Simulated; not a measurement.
# Neighbours in CaMoO₄, shell by shell

Powellite (CaMoO₄), tetragonal, space group I4₁/a (No. 88), a = 5.284 Å and c = 11.575 Å. Cell and atoms were relaxed with PBE.

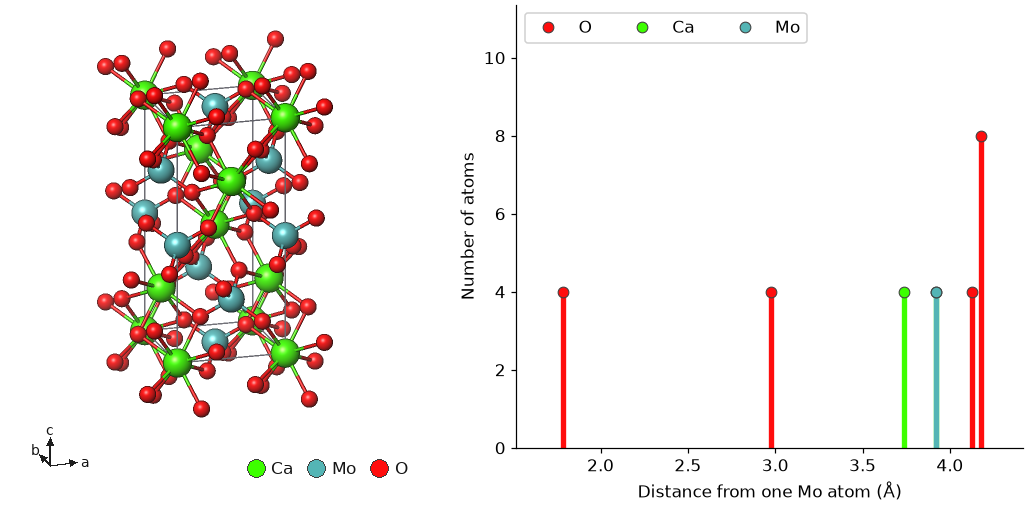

Counting outward from one Mo, the atoms come in shells: 4 O at 1.79 Å, 4 O at 2.98 Å, 4 Ca at 3.74 Å and 4 Ca at 3.92 Å. These are the distances at which a pair distribution function of the crystal peaks. The nearest other Mo atoms lie 3.92 Å away, 2.19 times as far as the first shell.

```
distance (Å)  element  atoms
       1.787        O      4
       2.976        O      4
       3.737       Ca      4
       3.919       Ca      4
       3.919       Mo      4
       4.124        O      4
       4.176        O      8
```

Measured cost: 25 s on 8 threads of Arm Neoverse V2, shared host (cell relaxation, PBE, CaMoO4, 12 atoms, k-mesh 6×6×6, cutoff 420 eV).
